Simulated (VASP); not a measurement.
# A single sheet of Bi2Te2S: relaxation and electronic structure

How does a single sheet of Bi2Te2S behave as a surface?

Program: VASP 6.6.1. Level of theory: PBEsol; plane waves and PAW (S, Bi, Te). Results are calculated unless marked as measured.

### Step 1. Set-up

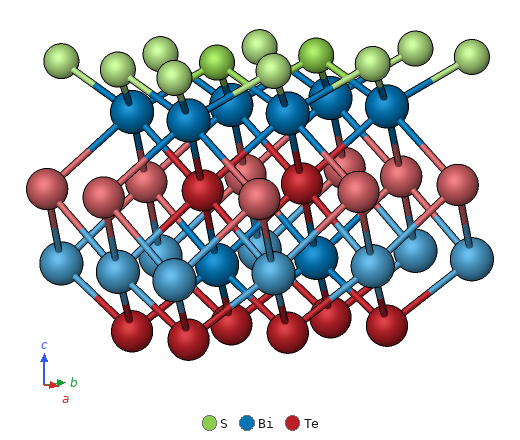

The starting structure, seen from the side, with the c axis up (sulfur green, bismuth blue, tellurium red). 1×2×1 cells are drawn. Some periodic images of atoms are drawn too.

The cell holds 5 atoms: 1 S, 2 Bi and 2 Te. Its edges and angles: a = 4.317 Å, b = 4.317 Å, c = 22.320 Å, α = 90.0°, β = 90.0°, γ = 120.0°. It derives from Bi2Te2S. 1 sheet cut from a layered arrangement of the crystal. Vacuum lies along c.

### Step 2. Surface relaxation

All atoms relax at the fixed cell.

Input file INCAR:

```
SYSTEM = Bi2Te2S
PREC = Normal
ENCUT = 300
EDIFF = 1E-05
NELM = 120
ISMEAR = 0
SIGMA = 0.05
LREAL = .FALSE.
ALGO = Fast
GGA = PS
NBANDS = 20
LORBIT = 11
LWAVE = .FALSE.
LCHARG = .FALSE.
KPAR = 2
IBRION = 2
NSW = 40
ISIF = 2
EDIFFG = -0.03
POTIM = 0.4
MAXMIX = 40
IDIPOL = 3
LDIPOL = .TRUE.
DIPOL = 0.5 0.5 0.507
```

Input file POSCAR:

```
Bi2Te2S
1.0
    4.3168102430      0.0000000000      0.0000000000
   -2.1584051210      3.7384673340      0.0000000000
    0.0000000000      0.0000000000     22.3204654327
S Bi Te
1 2 2
Direct
    0.3333333330      0.6666666670      0.6639855010
    0.0000000000      0.0000000000      0.6055046270
    0.3333333330      0.6666666670      0.4154087850
    0.6666666670      0.3333333330      0.5130578740
    0.0000000000      0.0000000000      0.3360144990
```

Input file KPOINTS:

```
Automatic mesh
0
Gamma
9 9 1
0 0 0
```

Potentials, in the order of the species: S, Bi and Te (PBE family, release 64).

On the command line:

```bash
$ mpirun -np 2 vasp_std
```

Then come: vacuum level and density of states; derived quantities.

**Question.** What will these runs give for the ionisation potential of the clean slab?

The ionisation potential is 6.23 eV at the upper face and 5.48 eV at the lower. The atom that ends on top (S) moved inwards by 0.13 Å, counted from the mean of all atoms. Semilocal band edges put the ionisation potential too low and the gap too small.

- ionisation potential of the clean slab: 6.23 eV

Spin-orbit coupling is left out, which matters for the heavy elements here. The cell in the plane was kept as given and was not relaxed here. The slab has a gap, so the level below the vacuum is counted from the highest filled level.

Measured cost of this study's runs, whether or not they are used above (VASP, PBEsol, Bi2Te2S, 5 atoms, k-mesh 9×9×1, cutoff 300 eV), all on 2 MPI ranks of Intel Xeon 6975P-C (Granite Rapids), shared host:

| run | wall time |
| --- | --- |
| relaxation of atoms | 37 s |
| SCF, bands and DOS | 28 s |

[Lines on the potential files, build, host, timing and source positions are cut from VASP's logs without a mark.]

[Logs are printed without paths, hosts, clocks, repeated set-up lines and the standing remarks that a program may print on its own settings, such as how far it seeks lower states.]

[Hosts, paths, dates, database ids (printed as entryN), source tags and the programs' standing remarks are cut or masked in the printed files.]

[Runs that stopped without an error message from VASP are left out.]

[In band tables of VASP the shares of atoms and orbitals are scaled to a sum of 1 inside the atoms' spheres.]
